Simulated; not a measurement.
**SnIH3 (SnH3I): one molecule under many settings**

Aim: run SnIH3 (SnH3I) under a spread of inputs, and see what each costs and gives.

Method: the settings change from run to run; program: unnamed code, Gaussian basis.

4 further runs of the same task are left out: 4 set aside as unsound or not needed.

### 1 The geometry

The geometry comes from an earlier relaxation with PBE-D4 in a triple-zeta def2 set; it is a stationary point. Sn, I take a core potential in def2 sets; no spin-orbit term is included.

5 atoms, charge 0, spin multiplicity 1.

Atoms are counted from 1 here; the program's logs count them from 0.

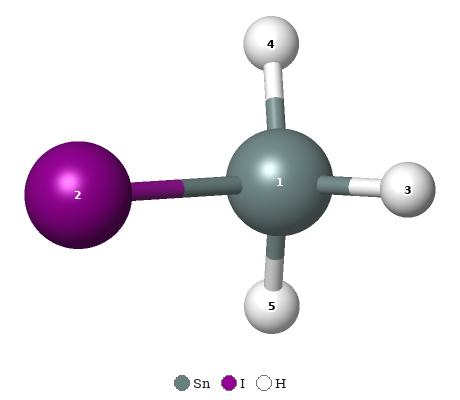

The structure; tin teal, iodine purple, hydrogen white; atoms are numbered from 1 in the order of the file.

As a file:

```mol
H3ISn
  3D, bonds by distance, orders not assigned

  5  4  0  0  0  0  0  0  0  0999 V2000
   -0.0012    0.0023   -0.2396 Sn  0  0
    0.0129   -0.0233    2.4683 I   0  0
    1.6356    0.0119   -0.7515 H   0  0
   -0.8278    1.4244   -0.7252 H   0  0
   -0.8195   -1.4153   -0.7520 H   0  0
  1  2  8  0
  1  3  8  0
  1  4  8  0
  1  5  8  0
M  END
```

### 2 RPA/def2-TZVP

Set apart from the defaults: coordinates scaled by 0.92, correlated electrons set to all.

in.yaml reads:

```yaml
crystal:
  periodic: [false, false, false]
  atoms:
    - {symbol: Sn, position_ang: [-0.001149, 0.002078, -0.220405]}
    - {symbol: I, position_ang: [0.011888, -0.021398, 2.270853]}
    - {symbol: H, position_ang: [1.504772, 0.010922, -0.691403]}
    - {symbol: H, position_ang: [-0.761571, 1.310452, -0.667192]}
    - {symbol: H, position_ang: [-0.753930, -1.302054, -0.691852]}
basis:
  gaussian: {orbitals: def2-TZVP}
hamiltonian: {xc: {name: r2SCAN}}
correlation: {method: rpa, electrons: all}
scf: {omitted_lower_state_checks: [starts]}
```

On the command line:

```sh
dft run in.yaml --threads 4 --pin off --events-out ev --progress --plain --max-ram 3916MiB
```

Log:

```text
Functional definition: r2SCAN
  name "r2SCAN"
  cite "Furness, Kaplan, Ning, Perdew & Sun, J. Phys. Chem. Lett. 11, 8208 (2020) doi:10.1021/acs.jpclett.0c02405"
  cite "Furness, Kaplan, Ning, Perdew & Sun, J. Phys. Chem. Lett. 11, 9248 (2020) doi:10.1021/acs.jpclett.0c03077"
  parent r2scan
  parameter k0 = 0.174
  parameter k1 = 0.065
  parameter a1 = 4.9479
  exchange = r2scan_x(k0 = k0, k1 = k1, a1 = a1)
  correlation = r2scan_c
these checks for a lower state are left out or cut short: starts
1109 factors; integrals over basis functions are off by at most 8.0e-4 eV
mean field evaluation 1: about -13986.1328 eV, gradient 1.5e1 eV
mean field evaluation 2: about -13986.1279 eV, gradient 1.5e1 eV
mean field evaluation 4: about -13986.7034 eV, gradient 4.4e0 eV
mean field evaluation 8: about -13986.7317 eV, gradient 3.4e-2 eV
mean field evaluation 16: about -13986.7317 eV, gradient 6.3e-6 eV
mean field -13986.73167047 eV, -514.0029083426 hartree, gradient 6.3e-6 eV, S^2 0.000000; 0 other end points of the search recorded, 0 dependent functions left out
reference -13925.07613657 eV, -511.7371092634 hartree; 25, 25 occupied and 93, 93 virtual orbitals, 1109 factors
Total energy: -13959.85782665 eV, -513.0153127977 hartree
Checks for a lower state left out: starts
```

It took 3.3 s on 4 threads of Arm Neoverse V2, shared host.

### 3 PBE0/def2-TZVP

Options: charge +1, multiplicity 2, restricted open-shell orbitals, a point charge of 2.00 e beside it, D4 dispersion, the search for lower states set to off.

in.yaml reads:

```yaml
crystal:
  periodic: [false, false, false]
  atoms:
    - {symbol: Sn, position_ang: [-0.001249, 0.002259, -0.239571]}
    - {symbol: I, position_ang: [0.012921, -0.023259, 2.468318]}
    - {symbol: H, position_ang: [1.635621, 0.011872, -0.751526]}
    - {symbol: H, position_ang: [-0.827795, 1.424404, -0.725209]}
    - {symbol: H, position_ang: [-0.819489, -1.415276, -0.752013]}
basis:
  gaussian: {orbitals: def2-TZVP, point_charges: [{charge: 2.00, position_ang: [6.470, -0.807, -0.271]}]}
total_charge: 1
magnetization: {spin_polarized: false, initial_magnetization: 1}
hamiltonian: {xc: {name: PBE0}, dispersion: d4}
scf: {lower_state_search: off}
output: {forces: true}
```

Same command.

Log, cut to the lines that bear on the results:

```text
Functional definition: PBE0
  name "PBE0"
  cite "Adamo & Barone, J. Chem. Phys. 110, 6158 (1999) doi:10.1063/1.478522"
  cite "Perdew, Burke & Ernzerhof, Phys. Rev. Lett. 77, 3865 (1996) doi:10.1103/PhysRevLett.77.3865"
  parent pbe
[...]
1011 factors; their error is unknown
[...]
mean field -13968.81848059 eV, -513.3446107563 hartree, gradient 1.3e-6 eV, S^2 0.750000; 0 other end points of the search recorded, 0 dependent functions left out
[...]
reference -13968.81851380 eV, -513.3446119768 hartree; 25, 24 occupied and 93, 94 virtual orbitals, 1011 factors
Total energy: -13968.88995664 eV, -513.3472374528 hartree
Atom 0 at    -0.001249     0.002259    -0.239571 Å, force    -0.450012     0.113771    -1.659841 eV/Å
Atom 1 at     0.012921    -0.023259     2.468318 Å, force    -0.212790     0.008987     0.701184 eV/Å
Atom 2 at     1.635621     0.011872    -0.751526 Å, force    -0.045851    -0.032775     0.338363 eV/Å
Atom 3 at    -0.827795     1.424404    -0.725209 Å, force     0.122172    -0.132418     0.356991 eV/Å
Atom 4 at    -0.819489    -1.415276    -0.752013 Å, force     0.113152     0.095376     0.364573 eV/Å
Dipole moment:    -0.404381     0.034613     0.101689 e Å
Checks for a lower state left out: stability, starts, cluster_reference, orbital_swaps, neighbouring_geometries, increment
```

Run time: 1.8 s. Hardware: 4 threads of Arm Neoverse V2, shared host.

Largest force 1.724 eV/Å.

### 4 wB97X/def2-SVP

This run has charge +1, multiplicity 2, restricted open-shell orbitals, the search for lower states set to off.

Edit in.yaml of step 3 so:

```diff
@@ -9,6 +9,6 @@
 basis:
-  gaussian: {orbitals: def2-TZVP, point_charges: [{charge: 2.00, position_ang: [6.470, -0.807, -0.271]}]}
+  gaussian: {orbitals: def2-SVP}
 total_charge: 1
 magnetization: {spin_polarized: false, initial_magnetization: 1}
-hamiltonian: {xc: {name: PBE0}, dispersion: d4}
+hamiltonian: {xc: {name: wB97X}}
 scf: {lower_state_search: off}
```

The command is unchanged.

Log, cut to the lines that bear on the results:

```text
Functional definition: wB97X
  name "wB97X"
  cite "Chai & Head-Gordon, J. Chem. Phys. 128, 084106 (2008) doi:10.1063/1.2834918"
  cite "Becke, J. Chem. Phys. 107, 8554 (1997) doi:10.1063/1.475007"
[...]
  # The coefficients of nought are those of the uniform gas.
[...]
      + exact_x_lr(omega)
[...]
      + integral(e_c_pw_opposite_spin*poly(b97_u_opposite, 1, cos1, cos2, cos3, cos4))
[...]
829 factors; integrals over basis functions are off by at most 4.0e-4 eV
208 factors; integrals over basis functions are off by at most 5.7e-6 eV
[...]
mean field -13974.25039462 eV, -513.5442299152 hartree, gradient 4.3e-6 eV, S^2 0.750000; 0 other end points of the search recorded, 0 dependent functions left out
[...]
reference -13974.25036602 eV, -513.5442288640 hartree; 25, 24 occupied and 42, 43 virtual orbitals, 829 factors
Total energy: -13974.25036602 eV, -513.5442288640 hartree
Atom 0 at    -0.001249     0.002259    -0.239571 Å, force     0.172371     0.025198    -2.409072 eV/Å
Atom 1 at     0.012921    -0.023259     2.468318 Å, force    -0.049362    -0.010631     1.047968 eV/Å
Atom 2 at     1.635621     0.011872    -0.751526 Å, force    -0.214278    -0.005032     0.420857 eV/Å
Atom 3 at    -0.827795     1.424404    -0.725209 Å, force     0.046077    -0.150717     0.468421 eV/Å
Atom 4 at    -0.819489    -1.415276    -0.752013 Å, force     0.045192     0.141182     0.471826 eV/Å
Dipole moment:    -0.019769    -0.000705     0.045688 e Å
Checks for a lower state left out: stability, starts, cluster_reference, orbital_swaps, neighbouring_geometries, increment
```

Wall time 2.4 s (4 threads of Arm Neoverse V2, shared host).

Largest force 2.415 eV/Å.

### 5 All runs side by side

| level | charge | multiplicity | geometry | functions | energy (eV) | time |
| --- | --- | --- | --- | --- | --- | --- |
| RPA/def2-TZVP | 0 | 1 | scaled | 118 | -13959.858 | 3.3 s |
| PBE0/def2-TZVP | 1 | 2 | relaxed, point charge | 118 | -13968.890 | 1.8 s |
| wB97X/def2-SVP | 1 | 2 | relaxed | 67 | -13974.250 | 2.4 s |

### 6 What came out

| quantity | value |
| --- | --- |
| runs | 3 |
| quickest | PBE0/def2-TZVP, 1.8 s |
| slowest | RPA/def2-TZVP, 3.3 s |

What this shows: The runs differ in state or geometry as well as level, so their energies can't be set against each other. The times lie within a factor of two.
